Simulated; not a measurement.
**CHSi (quartet): PBE, BLYP, r2SCAN, B97M-V, PBE0, B3LYP over vertical spin and charge gaps, def2-QZVPP**

How well do these functionals follow the top wave-function level for CHSi (quartet) over vertical spin and charge gaps?

Program: an electronic-structure code, Gaussian basis. Level of theory: def2-QZVPP, all electrons in the functionals. These are calculated values, not measurements.

The runs, in order: PBE, BLYP, r2SCAN, B97M-V, PBE0, B3LYP, at charge 0, quartet; charge 0, doublet; charge 0, sextet; charge 1, triplet; charge 1, quintet.

### Step 1. What is computed

The geometry is a PBE0/def2-TZVP stationary point (not a proven minimum).

3 atoms, charge 0, spin multiplicity 4.

Atoms are counted from 1 here; the program's logs count them from 0.

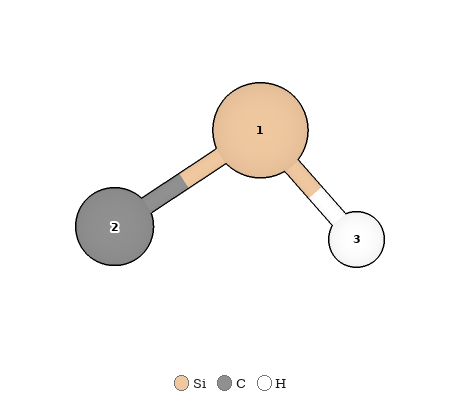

The geometry (silicon light orange, carbon grey, hydrogen white); atoms are numbered from 1 in the order of the file.

No dispersion term is added; B97M-V holds VV10 nonlocal correlation. B3LYP takes the VWN-RPA correlation.

The geometry shown and the zero of energy belong to the point charge 0, quartet. The yardstick, UCCSD(T), and other wave-function levels (R restricted, U unrestricted, valence and pair active spaces) come from earlier runs.

### Step 2. PBE, charge 0, quartet

in.yaml reads:

```yaml
crystal:
  periodic: [false, false, false]
  atoms:
    - {symbol: Si, position_ang: [0.000000, -0.083231, 0.527232]}
    - {symbol: C, position_ang: [0.000000, 0.076222, -1.305753]}
    - {symbol: H, position_ang: [0.000000, 1.410897, 0.868536]}
basis:
  gaussian: {orbitals: "def2-QZVPP.json"}
magnetization: {spin_polarized: true, initial_magnetization: 3}
hamiltonian: {xc: {name: PBE}}
output: {orbitals: {seedname: orbitals}}
```

The run is started by

```console
> dft run in.yaml --threads 2 --pin off --events-out ev --progress --plain --max-ram 24576MiB --backend cuda --devices 0, --max-vram 18GiB
```

The program printed (excerpt; [...] marks lines left out):

```text
Functional definition: PBE
  name "PBE"
  cite "Perdew, Burke & Ernzerhof, Phys. Rev. Lett. 77, 3865 (1996) doi:10.1103/PhysRevLett.77.3865"
  parent pbe
[...]
586 factors; their error is unknown
[...]
mean field -8919.22763655 eV, -327.7755699737 hartree, gradient 1.0e-5 eV, S^2 3.756338; 7 other end points of the search recorded, 0 dependent functions left out
reference -8919.22767437 eV, -327.7755713633 hartree; 12, 9 occupied and 145, 148 virtual orbitals, 586 factors
Total energy: -8919.22767437 eV, -327.7755713633 hartree
```

Run time: 7 s. Hardware: 1 × H100 (card shared with other runs) with 2 threads of AMD EPYC 7R13, shared host; peak host memory 0.78 GiB.

From the report: ⟨S²⟩ of the determinant 3.756 (pure quartet: 3.75).

### Step 3. PBE, charge 0, doublet

Changes to in.yaml since step 2:

```diff
@@ -8,3 +8,3 @@
   gaussian: {orbitals: "def2-QZVPP.json"}
-magnetization: {spin_polarized: true, initial_magnetization: 3}
+magnetization: {spin_polarized: true, initial_magnetization: 1}
 hamiltonian: {xc: {name: PBE}}
```

Launched as before.

The program printed (excerpt; [...] marks lines left out):

```text
Functional definition: PBE
  name "PBE"
  cite "Perdew, Burke & Ernzerhof, Phys. Rev. Lett. 77, 3865 (1996) doi:10.1103/PhysRevLett.77.3865"
  parent pbe
[...]
586 factors; their error is unknown
[...]
mean field -8919.65383121 eV, -327.7912323384 hartree, gradient 5.0e-6 eV, S^2 0.883282; 18 other end points of the search recorded, 0 dependent functions left out
reference -8919.65386673 eV, -327.7912336437 hartree; 11, 10 occupied and 146, 147 virtual orbitals, 586 factors
Total energy: -8919.65386673 eV, -327.7912336437 hartree
```

Run time: 7 s. Hardware: 1 × H100 (card shared with other runs) with 2 threads of AMD EPYC 7R13, shared host; peak host memory 0.79 GiB.

From the report: ⟨S²⟩ of the determinant 0.883 (pure doublet: 0.75).

From charge 0, quartet: -41.1 kJ/mol.

### Step 4. PBE, charge 0, sextet

Changes to in.yaml since step 3:

```diff
@@ -8,3 +8,3 @@
   gaussian: {orbitals: "def2-QZVPP.json"}
-magnetization: {spin_polarized: true, initial_magnetization: 1}
+magnetization: {spin_polarized: true, initial_magnetization: 5}
 hamiltonian: {xc: {name: PBE}}
```

The command is unchanged.

The program printed (excerpt; [...] marks lines left out):

```text
Functional definition: PBE
  name "PBE"
  cite "Perdew, Burke & Ernzerhof, Phys. Rev. Lett. 77, 3865 (1996) doi:10.1103/PhysRevLett.77.3865"
  parent pbe
[...]
586 factors; their error is unknown
[...]
mean field -8916.40369734 eV, -327.6717921218 hartree, gradient 1.1e-5 eV, S^2 8.753021; 0 other end points of the search recorded, 0 dependent functions left out
reference -8916.40373857 eV, -327.6717936370 hartree; 13, 8 occupied and 144, 149 virtual orbitals, 586 factors
Total energy: -8916.40373857 eV, -327.6717936370 hartree
```

Wall time 5.5 s (1 × H100 (card shared with other runs) with 2 threads of AMD EPYC 7R13, shared host); peak host memory 0.77 GiB.

From the report: ⟨S²⟩ of the determinant 8.753 (pure sextet: 8.75).

From charge 0, quartet: +272.5 kJ/mol.

### Step 5. PBE, charge 1, triplet

Changes to in.yaml since step 4:

```diff
@@ -8,3 +8,4 @@
   gaussian: {orbitals: "def2-QZVPP.json"}
-magnetization: {spin_polarized: true, initial_magnetization: 5}
+total_charge: 1
+magnetization: {spin_polarized: true, initial_magnetization: 2}
 hamiltonian: {xc: {name: PBE}}
```

Launched as before.

The program printed (excerpt; [...] marks lines left out):

```text
Functional definition: PBE
  name "PBE"
  cite "Perdew, Burke & Ernzerhof, Phys. Rev. Lett. 77, 3865 (1996) doi:10.1103/PhysRevLett.77.3865"
  parent pbe
[...]
586 factors; their error is unknown
[...]
mean field -8910.72220238 eV, -327.4630010331 hartree, gradient 2.5e-5 eV, S^2 2.017317; 2 other end points of the search recorded, 0 dependent functions left out
reference -8910.72224370 eV, -327.4630025515 hartree; 11, 9 occupied and 146, 148 virtual orbitals, 586 factors
Total energy: -8910.72224370 eV, -327.4630025515 hartree
```

Run time: 6 s. Hardware: 1 × H100 (card shared with other runs) with 2 threads of AMD EPYC 7R13, shared host; peak host memory 0.77 GiB.

From the report: ⟨S²⟩ of the determinant 2.017 (pure triplet: 2.00).

From charge 0, quartet: +820.6 kJ/mol.

### Step 6. PBE, charge 1, quintet

Changes to in.yaml since step 5:

```diff
@@ -9,3 +9,3 @@
 total_charge: 1
-magnetization: {spin_polarized: true, initial_magnetization: 2}
+magnetization: {spin_polarized: true, initial_magnetization: 4}
 hamiltonian: {xc: {name: PBE}}
```

Same command.

The program printed (excerpt; [...] marks lines left out):

```text
Functional definition: PBE
  name "PBE"
  cite "Perdew, Burke & Ernzerhof, Phys. Rev. Lett. 77, 3865 (1996) doi:10.1103/PhysRevLett.77.3865"
  parent pbe
[...]
586 factors; their error is unknown
[...]
mean field -8909.30946885 eV, -327.4110840335 hartree, gradient 4.0e-5 eV, S^2 6.003397; 0 other end points of the search recorded, 0 dependent functions left out
reference -8909.30951405 eV, -327.4110856944 hartree; 12, 8 occupied and 145, 149 virtual orbitals, 586 factors
Total energy: -8909.30951405 eV, -327.4110856944 hartree
```

Wall time 3 s (1 × H100 (card shared with other runs) with 2 threads of AMD EPYC 7R13, shared host); peak host memory 0.77 GiB.

From the report: ⟨S²⟩ of the determinant 6.003 (pure quintet: 6.00).

From charge 0, quartet: +957.0 kJ/mol.

### Step 7. BLYP, charge 0, quartet

Changes to in.yaml since step 6:

```diff
@@ -8,5 +8,3 @@
   gaussian: {orbitals: "def2-QZVPP.json"}
-total_charge: 1
-magnetization: {spin_polarized: true, initial_magnetization: 4}
-hamiltonian: {xc: {name: PBE}}
-output: {orbitals: {seedname: orbitals}}
+magnetization: {spin_polarized: true, initial_magnetization: 3}
+hamiltonian: {xc: {name: BLYP}}
```

Same command.

The program printed (excerpt; [...] marks lines left out):

```text
Functional definition: BLYP
  name "BLYP"
  cite "Becke, Phys. Rev. A 38, 3098 (1988) doi:10.1103/PhysRevA.38.3098"
  cite "Lee, Yang & Parr, Phys. Rev. B 37, 785 (1988) doi:10.1103/PhysRevB.37.785"
[...]
586 factors; their error is unknown
[...]
mean field -8924.53820174 eV, -327.9707296449 hartree, gradient 2.3e-5 eV, S^2 3.756270; 9 other end points of the search recorded, 0 dependent functions left out
reference -8924.53847215 eV, -327.9707395822 hartree; 12, 9 occupied and 145, 148 virtual orbitals, 586 factors
Total energy: -8924.53847215 eV, -327.9707395822 hartree
```

It took 7 s on 1 × H100 (card shared with other runs) with 2 threads of AMD EPYC 7R13, shared host; peak host memory 0.78 GiB.

From the report: ⟨S²⟩ of the determinant 3.756 (pure quartet: 3.75).

### Step 8. BLYP, charge 0, doublet

Changes to in.yaml since step 7:

```diff
@@ -8,3 +8,3 @@
   gaussian: {orbitals: "def2-QZVPP.json"}
-magnetization: {spin_polarized: true, initial_magnetization: 3}
+magnetization: {spin_polarized: true, initial_magnetization: 1}
 hamiltonian: {xc: {name: BLYP}}
```

Launched as before.

The program printed (excerpt; [...] marks lines left out):

```text
Functional definition: BLYP
  name "BLYP"
  cite "Becke, Phys. Rev. A 38, 3098 (1988) doi:10.1103/PhysRevA.38.3098"
  cite "Lee, Yang & Parr, Phys. Rev. B 37, 785 (1988) doi:10.1103/PhysRevB.37.785"
[...]
586 factors; their error is unknown
[...]
mean field -8925.03855153 eV, -327.9891171602 hartree, gradient 9.8e-6 eV, S^2 0.853223; 16 other end points of the search recorded, 0 dependent functions left out
reference -8925.03882018 eV, -327.9891270329 hartree; 11, 10 occupied and 146, 147 virtual orbitals, 586 factors
Total energy: -8925.03882018 eV, -327.9891270329 hartree
```

It took 8.5 s on 1 × H100 (card shared with other runs) with 2 threads of AMD EPYC 7R13, shared host; peak host memory 0.78 GiB.

From the report: ⟨S²⟩ of the determinant 0.853 (pure doublet: 0.75).

From charge 0, quartet: -48.3 kJ/mol.

### Step 9. BLYP, charge 0, sextet

Changes to in.yaml since step 8:

```diff
@@ -8,3 +8,3 @@
   gaussian: {orbitals: "def2-QZVPP.json"}
-magnetization: {spin_polarized: true, initial_magnetization: 1}
+magnetization: {spin_polarized: true, initial_magnetization: 5}
 hamiltonian: {xc: {name: BLYP}}
```

The command is unchanged.

The program printed (excerpt; [...] marks lines left out):

```text
Functional definition: BLYP
  name "BLYP"
  cite "Becke, Phys. Rev. A 38, 3098 (1988) doi:10.1103/PhysRevA.38.3098"
  cite "Lee, Yang & Parr, Phys. Rev. B 37, 785 (1988) doi:10.1103/PhysRevB.37.785"
[...]
586 factors; their error is unknown
[...]
mean field -8921.37045491 eV, -327.8543170958 hartree, gradient 9.2e-6 eV, S^2 8.753684; 0 other end points of the search recorded, 0 dependent functions left out
reference -8921.37072311 eV, -327.8543269522 hartree; 13, 8 occupied and 144, 149 virtual orbitals, 586 factors
Total energy: -8921.37072311 eV, -327.8543269522 hartree
```

Wall time 8.5 s (1 × H100 (card shared with other runs) with 2 threads of AMD EPYC 7R13, shared host); peak host memory 0.76 GiB.

From the report: ⟨S²⟩ of the determinant 8.754 (pure sextet: 8.75).

From charge 0, quartet: +305.6 kJ/mol.

### Step 10. BLYP, charge 1, triplet

Changes to in.yaml since step 9:

```diff
@@ -8,3 +8,4 @@
   gaussian: {orbitals: "def2-QZVPP.json"}
-magnetization: {spin_polarized: true, initial_magnetization: 5}
+total_charge: 1
+magnetization: {spin_polarized: true, initial_magnetization: 2}
 hamiltonian: {xc: {name: BLYP}}
```

Launched as before.

The program printed (excerpt; [...] marks lines left out):

```text
Functional definition: BLYP
  name "BLYP"
  cite "Becke, Phys. Rev. A 38, 3098 (1988) doi:10.1103/PhysRevA.38.3098"
  cite "Lee, Yang & Parr, Phys. Rev. B 37, 785 (1988) doi:10.1103/PhysRevB.37.785"
[...]
586 factors; their error is unknown
[...]
mean field -8916.20498331 eV, -327.6644895157 hartree, gradient 2.4e-5 eV, S^2 2.009331; 2 other end points of the search recorded, 0 dependent functions left out
reference -8916.20526437 eV, -327.6644998444 hartree; 11, 9 occupied and 146, 148 virtual orbitals, 586 factors
Total energy: -8916.20526437 eV, -327.6644998444 hartree
```

Wall time 2.6 s (1 × H100 (card shared with other runs) with 2 threads of AMD EPYC 7R13, shared host); peak host memory 0.78 GiB.

From the report: ⟨S²⟩ of the determinant 2.009 (pure triplet: 2.00).

From charge 0, quartet: +804.0 kJ/mol.

### Step 11. BLYP, charge 1, quintet

Changes to in.yaml since step 10:

```diff
@@ -9,3 +9,3 @@
 total_charge: 1
-magnetization: {spin_polarized: true, initial_magnetization: 2}
+magnetization: {spin_polarized: true, initial_magnetization: 4}
 hamiltonian: {xc: {name: BLYP}}
```

The command is unchanged.

The program printed (excerpt; [...] marks lines left out):

```text
Functional definition: BLYP
  name "BLYP"
  cite "Becke, Phys. Rev. A 38, 3098 (1988) doi:10.1103/PhysRevA.38.3098"
  cite "Lee, Yang & Parr, Phys. Rev. B 37, 785 (1988) doi:10.1103/PhysRevB.37.785"
[...]
586 factors; their error is unknown
[...]
mean field -8914.57659170 eV, -327.6046472280 hartree, gradient 3.8e-5 eV, S^2 6.004087; 0 other end points of the search recorded, 0 dependent functions left out
reference -8914.57687401 eV, -327.6046576025 hartree; 12, 8 occupied and 145, 149 virtual orbitals, 586 factors
Total energy: -8914.57687401 eV, -327.6046576025 hartree
```

Run time: 1.7 s. Hardware: 1 × H100 (card shared with other runs) with 2 threads of AMD EPYC 7R13, shared host; peak host memory 0.77 GiB.

From the report: ⟨S²⟩ of the determinant 6.004 (pure quintet: 6.00).

From charge 0, quartet: +961.1 kJ/mol.

### Step 12. r2SCAN, charge 0, quartet

Changes to in.yaml since step 11:

```diff
@@ -8,4 +8,3 @@
   gaussian: {orbitals: "def2-QZVPP.json"}
-total_charge: 1
-magnetization: {spin_polarized: true, initial_magnetization: 4}
-hamiltonian: {xc: {name: BLYP}}
+magnetization: {spin_polarized: true, initial_magnetization: 3}
+hamiltonian: {xc: {name: r2SCAN}}
```

Same command.

The program printed (excerpt; [...] marks lines left out):

```text
Functional definition: r2SCAN
  name "r2SCAN"
  cite "Furness, Kaplan, Ning, Perdew & Sun, J. Phys. Chem. Lett. 11, 8208 (2020) doi:10.1021/acs.jpclett.0c02405"
  cite "Furness, Kaplan, Ning, Perdew & Sun, J. Phys. Chem. Lett. 11, 9248 (2020) doi:10.1021/acs.jpclett.0c03077"
  parent r2scan
[...]
586 factors; their error is unknown
[...]
mean field -8923.34495641 eV, -327.9268786876 hartree, gradient 2.2e-5 eV, S^2 3.765282; 1 other end points of the search recorded, 0 dependent functions left out
reference -8923.34497194 eV, -327.9268792584 hartree; 12, 9 occupied and 145, 148 virtual orbitals, 586 factors
Total energy: -8923.34497194 eV, -327.9268792584 hartree
```

It took 3.6 s on 1 × H100 (card shared with other runs) with 2 threads of AMD EPYC 7R13, shared host; peak host memory 0.78 GiB.

From the report: ⟨S²⟩ of the determinant 3.765 (pure quartet: 3.75).

### Step 13. r2SCAN, charge 0, doublet

Changes to in.yaml since step 12:

```diff
@@ -8,3 +8,3 @@
   gaussian: {orbitals: "def2-QZVPP.json"}
-magnetization: {spin_polarized: true, initial_magnetization: 3}
+magnetization: {spin_polarized: true, initial_magnetization: 1}
 hamiltonian: {xc: {name: r2SCAN}}
```

Same command.

The program printed (excerpt; [...] marks lines left out):

```text
Functional definition: r2SCAN
  name "r2SCAN"
  cite "Furness, Kaplan, Ning, Perdew & Sun, J. Phys. Chem. Lett. 11, 8208 (2020) doi:10.1021/acs.jpclett.0c02405"
  cite "Furness, Kaplan, Ning, Perdew & Sun, J. Phys. Chem. Lett. 11, 9248 (2020) doi:10.1021/acs.jpclett.0c03077"
  parent r2scan
[...]
586 factors; their error is unknown
[...]
mean field -8923.59255442 eV, -327.9359777466 hartree, gradient 1.0e-5 eV, S^2 1.298576; 19 other end points of the search recorded, 0 dependent functions left out
reference -8923.59257006 eV, -327.9359783214 hartree; 11, 10 occupied and 146, 147 virtual orbitals, 586 factors
Total energy: -8923.59257006 eV, -327.9359783214 hartree
```

It took 13 s on 1 × H100 (card shared with other runs) with 2 threads of AMD EPYC 7R13, shared host; peak host memory 0.8 GiB.

From the report: ⟨S²⟩ of the determinant 1.299 (pure doublet: 0.75). The determinant is far from a pure spin state, so its energy mixes those of several spin states (harmless only where they are near-degenerate, as at dissociation).

From charge 0, quartet: -23.9 kJ/mol.

### Step 14. r2SCAN, charge 0, sextet

Changes to in.yaml since step 13:

```diff
@@ -8,3 +8,3 @@
   gaussian: {orbitals: "def2-QZVPP.json"}
-magnetization: {spin_polarized: true, initial_magnetization: 1}
+magnetization: {spin_polarized: true, initial_magnetization: 5}
 hamiltonian: {xc: {name: r2SCAN}}
```

Same command.

The program printed (excerpt; [...] marks lines left out):

```text
Functional definition: r2SCAN
  name "r2SCAN"
  cite "Furness, Kaplan, Ning, Perdew & Sun, J. Phys. Chem. Lett. 11, 8208 (2020) doi:10.1021/acs.jpclett.0c02405"
  cite "Furness, Kaplan, Ning, Perdew & Sun, J. Phys. Chem. Lett. 11, 9248 (2020) doi:10.1021/acs.jpclett.0c03077"
  parent r2scan
[...]
586 factors; their error is unknown
[...]
mean field -8920.92025059 eV, -327.8377723924 hartree, gradient 2.8e-5 eV, S^2 8.755988; 0 other end points of the search recorded, 0 dependent functions left out
reference -8920.92026740 eV, -327.8377730100 hartree; 13, 8 occupied and 144, 149 virtual orbitals, 586 factors
Total energy: -8920.92026740 eV, -327.8377730100 hartree
```

Run time: 7 s. Hardware: 1 × H100 (card shared with other runs) with 2 threads of AMD EPYC 7R13, shared host; peak host memory 0.79 GiB.

From the report: ⟨S²⟩ of the determinant 8.756 (pure sextet: 8.75).

From charge 0, quartet: +233.9 kJ/mol.

### Step 15. r2SCAN, charge 1, triplet

Changes to in.yaml since step 14:

```diff
@@ -8,3 +8,4 @@
   gaussian: {orbitals: "def2-QZVPP.json"}
-magnetization: {spin_polarized: true, initial_magnetization: 5}
+total_charge: 1
+magnetization: {spin_polarized: true, initial_magnetization: 2}
 hamiltonian: {xc: {name: r2SCAN}}
```

The command is unchanged.

The program printed (excerpt; [...] marks lines left out):

```text
Functional definition: r2SCAN
  name "r2SCAN"
  cite "Furness, Kaplan, Ning, Perdew & Sun, J. Phys. Chem. Lett. 11, 8208 (2020) doi:10.1021/acs.jpclett.0c02405"
  cite "Furness, Kaplan, Ning, Perdew & Sun, J. Phys. Chem. Lett. 11, 9248 (2020) doi:10.1021/acs.jpclett.0c03077"
  parent r2scan
[...]
586 factors; their error is unknown
[...]
mean field -8914.68544717 eV, -327.6086475928 hartree, gradient 2.9e-5 eV, S^2 2.217928; 3 other end points of the search recorded, 0 dependent functions left out
reference -8914.68546203 eV, -327.6086481389 hartree; 11, 9 occupied and 146, 148 virtual orbitals, 586 factors
Total energy: -8914.68546203 eV, -327.6086481389 hartree
```

It took 3.6 s on 1 × H100 (card shared with other runs) with 2 threads of AMD EPYC 7R13, shared host; peak host memory 0.8 GiB.

From the report: ⟨S²⟩ of the determinant 2.218 (pure triplet: 2.00).

From charge 0, quartet: +835.5 kJ/mol.

### Step 16. r2SCAN, charge 1, quintet

Changes to in.yaml since step 15:

```diff
@@ -9,3 +9,3 @@
 total_charge: 1
-magnetization: {spin_polarized: true, initial_magnetization: 2}
+magnetization: {spin_polarized: true, initial_magnetization: 4}
 hamiltonian: {xc: {name: r2SCAN}}
```

Launched as before.

The program printed (excerpt; [...] marks lines left out):

```text
Functional definition: r2SCAN
  name "r2SCAN"
  cite "Furness, Kaplan, Ning, Perdew & Sun, J. Phys. Chem. Lett. 11, 8208 (2020) doi:10.1021/acs.jpclett.0c02405"
  cite "Furness, Kaplan, Ning, Perdew & Sun, J. Phys. Chem. Lett. 11, 9248 (2020) doi:10.1021/acs.jpclett.0c03077"
  parent r2scan
[...]
586 factors; their error is unknown
[...]
mean field -8913.64805720 eV, -327.5705242145 hartree, gradient 6.2e-5 eV, S^2 6.007003; 0 other end points of the search recorded, 0 dependent functions left out
reference -8913.64807298 eV, -327.5705247943 hartree; 12, 8 occupied and 145, 149 virtual orbitals, 586 factors
Total energy: -8913.64807298 eV, -327.5705247943 hartree
```

Run time: 2.5 s. Hardware: 1 × H100 (card shared with other runs) with 2 threads of AMD EPYC 7R13, shared host; peak host memory 0.79 GiB.

From the report: ⟨S²⟩ of the determinant 6.007 (pure quintet: 6.00).

From charge 0, quartet: +935.6 kJ/mol.

### Step 17. B97M-V, charge 0, quartet

Changes to in.yaml since step 16:

```diff
@@ -8,4 +8,3 @@
   gaussian: {orbitals: "def2-QZVPP.json"}
-total_charge: 1
-magnetization: {spin_polarized: true, initial_magnetization: 4}
-hamiltonian: {xc: {name: r2SCAN}}
+magnetization: {spin_polarized: true, initial_magnetization: 3}
+hamiltonian: {xc: {name: B97M-V}}
```

Launched as before.

The program printed (excerpt; [...] marks lines left out):

```text
Functional definition: B97M-V
  name "B97M-V"
  cite "Mardirossian & Head-Gordon, J. Chem. Phys. 142, 074111 (2015) doi:10.1063/1.4907719"
  cite "Becke, J. Chem. Phys. 107, 8554 (1997) doi:10.1063/1.475007"
  cite "Vydrov & Van Voorhis, J. Chem. Phys. 133, 244103 (2010) doi:10.1063/1.3521275"
  # Of w^i u^j: cxij and so on, Table III.
[...]
  gx(w, u) = cx00 + cx01*u + cx02*u^2 + (cx10 + cx11*u)*w
[...]
  gos(w, u) = cos00 + cos01*u + cos03*u^3 + cos10*w + cos32*w^3*u^2
[...]
      + integral(e_c_pw_mod_opposite_spin*gos(b97_w_opposite, b97_u_opposite)) + vv10(b, c)
586 factors; their error is unknown
[...]
mean field -8922.74318336 eV, -327.9047639359 hartree, gradient 2.1e-5 eV, S^2 3.761167; 1 other end points of the search recorded, 0 dependent functions left out
reference -8922.74323796 eV, -327.9047659423 hartree; 12, 9 occupied and 145, 148 virtual orbitals, 586 factors
Total energy: -8922.74323796 eV, -327.9047659423 hartree
```

Wall time 6 s (1 × H100 (card shared with other runs) with 2 threads of AMD EPYC 7R13, shared host); peak host memory 0.82 GiB.

From the report: ⟨S²⟩ of the determinant 3.761 (pure quartet: 3.75).

(Continued in part 2 of 2.)
